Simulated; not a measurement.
# Lattice dynamics of KZnF3 (Pm-3m), part 2 of 2

Task: relax KZnF3 (Pm-3m), then find its harmonic phonons.

DFT PBE, scalar-relativistic, plane waves, PAW; PAW set soft_1.

So far. Step 3 (Relaxing to small forces for the phonons): The forces vanish by symmetry and the pressure is 0.001 GPa, within the tolerances set. The cell now holds 14.07 Å³/atom. The relaxed cell has a = 4.128 Å (conventional setting).

**4. Zone-centre response**

The zone centre is the only wavevector solved here; it holds the modes that light can see, as far as symmetry allows. The response to a homogeneous field gives the Born charges and the dielectric tensor.

input.yaml reads:

```yaml
crystal:
  lattice:
    - [4.1279037363, 0.0, 0.0]
    - [0.0, 4.1279037363, 0.0]
    - [0.0, 0.0, 4.1279037363]
  atoms:
    - { symbol: K, position: [0.0, 0.0, 0.0] }
    - { symbol: Zn, position: [0.5, 0.5, 0.5] }
    - { symbol: F, position: [0.5, 0.5, 0.0] }
    - { symbol: F, position: [0.0, 0.5, 0.5] }
    - { symbol: F, position: [0.5, 0.0, 0.5] }
kpoints:
  mp_grid: { grid: [6, 6, 6] }
hamiltonian:
  xc: pbe
  pseudopotentials: { kind: paw, paw: { folder: soft_1 } }
scf:
  occupations: { method: fixed }
output:
  eigenvalues: true
phonons:
  method: dfpt
  dielectric: true
  rigid_motions: translations
```

On the command line:

```sh
dft run input.yaml --threads 4 --pin off --max-ram 8192MiB --backend cpu --events-out ev --progress --plain --runs-dir out
```

Numbers of over 12 decimals in the logs are rounded to 6 here.

Log:

```text
[...]
Crystal: 5 atoms, lattice volume = 70.338 Å³
Basis set: ecut = 420 eV, 1357 PW (Γ), exchange–correlation on 60×60×60 points (8 copies of the dense FFT grid, shifted against one another)
Bands: 26, of which v1, the nominal top of the filled ones, is band 21 counted from 1 (20 counted from 0)
Symmetry: 48 space group operations
k-points: 80 of 216 (irreducible under 2 space group operations, time reversal used)
[...]
SCF iter   1: F=—  HF=-7292.256283 eV  |F-HF|=—  |Δ(HF+E_count)|=         —  Δρ=1.86e-1  dr2=1.76e1  ethr=3.10e-3  ⟨swp⟩=4.5  Hψ=9012  notcnv=0  defer=140
[...]
SCF iter  12: F=-7286.324120 eV  HF=-7286.324120 eV  |F-HF|=1.46e-11  |Δ(HF+E_count)|=  4.81e-10  Δρ=1.28e-7  dr2=5.88e-12  ethr=1.00e-12  ⟨swp⟩=12.6  Hψ=13468  notcnv=0
SCF 1 converged in 12 iterations: F = -7286.324120 eV  dr2 = 5.88e-12
[...]
DFPT response loops at Γ: preconditioner auto → none (the input reference at scf.mixing.eps_inf says where Resta's filter doesn't serve); β = 0.50; Broyden in place of MSR1
SCF converged after 12 iterations
Free energy (F): -7286.324120 eV
[...]
Internal energy: -7286.324120 eV  (E = F + TS)
E sigma→0 (E₀):  -7286.324120 eV
Fermi energy:    3.366045 eV
[...]
--- Band table (eV; the first three rows and the last of 80) ---
  k-point 0: bands = [... 17 lower, 1.6832, 1.8503, 1.8503, 1.8503, 7.0741, 12.3258, 12.3258, 12.6694, ... 1 higher]
  k-point 1: bands = [... 17 lower, 1.7013, 1.7692, 1.8542, 1.8542, 7.5926, 12.4345, 12.5314, 12.9797, ... 1 higher]
  k-point 2: bands = [... 17 lower, 1.7119, 1.7546, 1.8866, 1.8866, 8.8101, 12.1587, 12.9666, 14.1273, ... 1 higher]
  k-point 79: bands = [... 17 lower, 2.2094, 2.2094, 3.3660, 3.3660, 11.9058, 11.9058, 11.9058, 13.1731, ... 1 higher]
--- Phonons (Γ-DFPT): 4 representative perturbations + reference, on 80 of 216 k-points (Σ response iterations 14) ---
  k mesh reduced under 2 symmetry operations, with k and −k counted as one. Each operation leaves every solved perturbation unchanged. A smaller set is not considered because the run solves the response to a homogeneous field
  ASR residual: 4.981e-4 → 0.000e0 eV/Å²; symmetrization residual: 2.110e-6 eV/Å²
  ASR residual per site (eV/Å²): 6.06e-5 4.98e-4 4.59e-4 4.59e-4 4.59e-4
  Γ frequencies (cm⁻¹): 0.00 0.00 0.00 113.93 113.93 113.93 143.81 143.81 143.81 173.87 173.87 173.87 376.91 376.91 376.91
  ε∞ (high-frequency dielectric tensor):
        2.369273    -0.000000     0.000000
        0.000000     2.369273     0.000000
        0.000000     0.000000     2.369273
  ε⁰ (static dielectric tensor: ions relaxed, cell fixed):
       10.558799    -0.000000     0.000000
       -0.000000    10.558799    -0.000000
        0.000000    -0.000000    10.558799
  ε⁰ − ε∞ (ionic part):
        8.189527    -0.000000     0.000000
       -0.000000     8.189527    -0.000000
        0.000000    -0.000000     8.189527
  softest optical mode at Γ: 113.93 cm⁻¹; the repairs (sum rule, projections) moved no ω² at Γ by more than (2.65 cm⁻¹)²
  Born effective charges Z* (e; rows j = field, columns β = displacement):
    site 0:
         1.19033    0.00000    0.00000
         0.00000    1.19033    0.00000
         0.00000    0.00000    1.19033
    site 1:
         2.34180    0.00000    0.00000
         0.00000    2.34180    0.00000
         0.00000    0.00000    2.34180
    site 2:
        -0.89119    0.00000    0.00000
        -0.00000   -0.89119    0.00000
         0.00000    0.00000   -1.74975
    site 3:
        -1.74975    0.00000    0.00000
        -0.00000   -0.89119    0.00000
         0.00000    0.00000   -0.89119
    site 4:
        -0.89119    0.00000    0.00000
         0.00000   -1.74975    0.00000
         0.00000    0.00000   -0.89119
  Z* charge neutrality: 4.580e-5 e pre-enforcement
  k-mesh period / interband length: 24.8 Å / 1.06 Å = 23.30 at k = (0.0000, 0.0000, 0.0000), direct gap 5.224 eV — 14 or more, which is no proof of convergence
  optical modes at Γ without the LO–TO term, one row a degenerate level:
      ω (cm⁻¹)  modes    IR ((D/Å)²/amu)
        113.93      3             4.8173
        143.81      3             0.0000
        173.87      3            11.3374
        376.91      3             9.0994
  optical modes at Γ + LO–TO along q̂ = [1.0000, 0.0000, 0.0000]:
      ω (cm⁻¹)  modes    IR ((D/Å)²/amu)
        113.93      2             3.2115
        130.75      1             0.0522
        143.81      3             0.0000
        173.87      2             7.5583
        266.21      1             1.8137
        376.91      2             6.0663
        452.82      1             6.5521
  optical modes at Γ + LO–TO along q̂ = [0.0000, 1.0000, 0.0000]:
      ω (cm⁻¹)  modes    IR ((D/Å)²/amu)
        113.93      2             3.2115
        130.75      1             0.0522
        143.81      3             0.0000
        173.87      2             7.5583
        266.21      1             1.8137
        376.91      2             6.0663
        452.82      1             6.5521
  optical modes at Γ + LO–TO along q̂ = [0.0000, 0.0000, 1.0000]:
      ω (cm⁻¹)  modes    IR ((D/Å)²/amu)
        113.93      2             3.2115
        130.75      1             0.0522
        143.81      3             0.0000
        173.87      2             7.5583
        266.21      1             1.8137
        376.91      2             6.0663
        452.82      1             6.5521
```

Run time: 74 s. Hardware: 4 threads of Intel Xeon at 2.50GHz (Skylake/Cascade Lake), shared host; peak memory 0.9 GiB; 3.4 min of CPU time.

This step gave:

```yaml
sum_rule_residual_before_enforcement: 4.98e-4 eV/Å²
miss_of_the_charge_sum_rule: 4.58e-5 e
point_group: m-3m
highest_optical_mode_at_the_zone_centre_no_lo_to_term: 376.9 cm⁻¹
lowest_optical_zone_centre_mode: 113.9 cm⁻¹
mean_high_frequency_dielectric_constant: 2.369
largest_born_charge_third_of_the_trace: 2.342 e
mean_static_dielectric_constant: 10.56
top_of_the_zone_centre_spectrum_with_the_field: 452.8 cm⁻¹
```

Without the LO-TO term. Patterns of degenerate modes are one choice out of their space. The modes at Γ (shares of kinetic energy by element, %):

| mode | frequency (cm⁻¹) | symmetry | K % | Zn % | F % |
| --- | --- | --- | --- | --- | --- |
| 1 | 0.0 | acoustic | 24 | 40 | 35 |
| 2 | 0.0 | acoustic | 24 | 40 | 35 |
| 3 | 0.0 | acoustic | 24 | 40 | 35 |
| 4 | 113.9 | T1u | 75 | 8 | 17 |
| 5 | 113.9 | T1u | 75 | 8 | 17 |
| 6 | 113.9 | T1u | 75 | 8 | 17 |
| 7 | 143.8 | T2u | 0 | 0 | 100 |
| 8 | 143.8 | T2u | 0 | 0 | 100 |
| 9 | 143.8 | T2u | 0 | 0 | 100 |
| 10 | 173.9 | T1u | 1 | 44 | 55 |
| 11 | 173.9 | T1u | 1 | 44 | 55 |
| 12 | 173.9 | T1u | 1 | 44 | 55 |
| 13 | 376.9 | T1u | 0 | 7 | 93 |
| 14 | 376.9 | T1u | 0 | 7 | 93 |
| 15 | 376.9 | T1u | 0 | 7 | 93 |

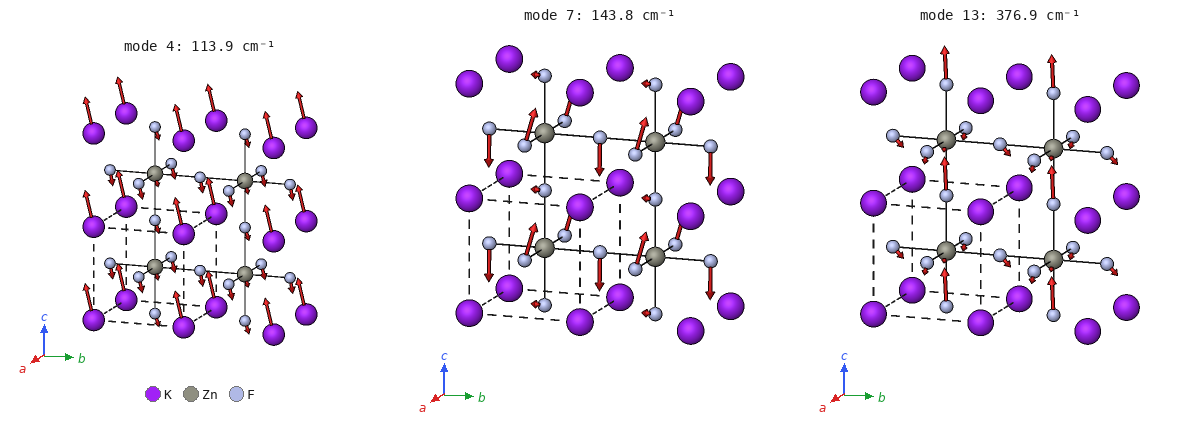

Displacement patterns of modes 4, 7 and 13 at Γ; arrows are exaggerated. 1×2×2 cells are drawn. Some periodic images of atoms are drawn too.

Optical modes at the zone centre, without and with the macroscopic field of the longitudinal modes; each column is sorted by frequency, so a row need not hold one and the same mode. Modes with and without the field, by row:

| rank among optical modes | no field (cm⁻¹) | q along (1, 0, 0) (cm⁻¹) |
| --- | --- | --- |
| 1 | 113.9 | 113.9 |
| 2 | 113.9 | 113.9 |
| 3 | 113.9 | 130.8 |
| 4 | 143.8 | 143.8 |
| 5 | 143.8 | 143.8 |
| 6 | 143.8 | 143.8 |
| 7 | 173.9 | 173.9 |
| 8 | 173.9 | 173.9 |
| 9 | 173.9 | 266.2 |
| 10 | 376.9 | 376.9 |
| 11 | 376.9 | 376.9 |
| 12 | 376.9 | 452.8 |

Born charge (rows field, columns displacement) (e), principal values of the symmetric part by kind of site:

| atom | atoms with these values | low | middle | high | mean |
| --- | --- | --- | --- | --- | --- |
| K1 | 1 | 1.19 | 1.19 | 1.19 | 1.19 |
| Zn2 | 1 | 2.34 | 2.34 | 2.34 | 2.34 |
| F3 | 3 | -1.75 | -0.89 | -0.89 | -1.18 |

In full for Zn2:

```
2.34 0.00 0.00
0.00 2.34 0.00
0.00 0.00 2.34
```

High-frequency dielectric tensor:

```
2.37 0.00 0.00
0.00 2.37 0.00
0.00 0.00 2.37
```

Static dielectric tensor (ions relaxed, fixed cell):

```
10.56  0.00  0.00
 0.00 10.56  0.00
 0.00  0.00 10.56
```

Transverse modes. Lines of the infrared spectrum (strongest = 100):

| position (cm⁻¹) | label | relative intensity |
| --- | --- | --- |
| 114 | T1u | 42 |
| 144 | T2u | 0.0 |
| 174 | T1u | 100 |
| 377 | T1u | 80 |

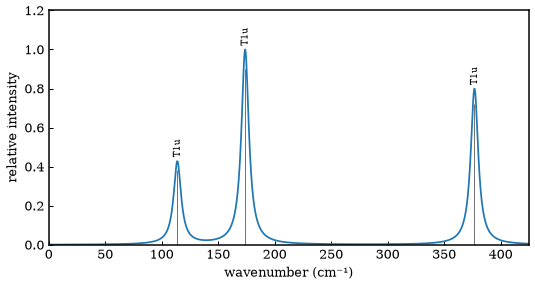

The infrared spectrum, broadened with Lorentzians of width 8 cm⁻¹; bars mark the lines.

Before it was imposed, the acoustic sum rule was missed by 5.0e-4 eV/Å² and the charge sum rule by 4.6e-5 e. Small misses are needed for a sound result but don't prove that mesh and cutoff are converged. The lowest optical mode is real, 114 cm⁻¹.

**5. Results**

| Property | Result |
| --- | --- |
| space group after relaxation (within 0.01 Å) | Pm-3m |
| volume per atom | 14.1 Å³ |
| gap on the k-mesh | 3.71 eV |
| highest optical mode at the zone centre (no LO-TO term) | 377 cm⁻¹ |
| top of the zone-centre spectrum with the field | 453 cm⁻¹ |
| lowest optical zone-centre mode | 114 cm⁻¹ |
| mean high-frequency dielectric constant | 2.37 |
| mean static dielectric constant | 10.6 |
| largest Born charge (third of the trace) | 2.34 e |
| imaginary modes at Γ (the only wavevector solved) | none |

What this shows: The structure is stable against zone-centre distortions, since no mode there is imaginary; other wavevectors were not solved, so zone-boundary instabilities are untested. Without the field, the optical modes at Γ span 114 to 377 cm⁻¹. No dispersion was computed. The highest mode in this list at Γ, 376.9 cm⁻¹, is mostly motion of F (93 % of the kinetic energy). With the macroscopic field of the longitudinal modes the top of the zone-centre spectrum lies at 453 cm⁻¹, against 377 cm⁻¹ without it. Lattice motion raises the mean dielectric constant from 2.369 to 10.56. The strongest infrared line is at 174 cm⁻¹. These are harmonic frequencies at zero temperature: anharmonic shifts, linewidths and thermal expansion are left out.

[Logs are printed without paths, hosts, clocks, repeated set-up lines and the standing remarks that a program may print on its own settings, such as how far it seeks lower states.]

[Hosts, paths, dates, database ids (printed as entryN), source tags and the programs' standing remarks are cut or masked in the printed files.]
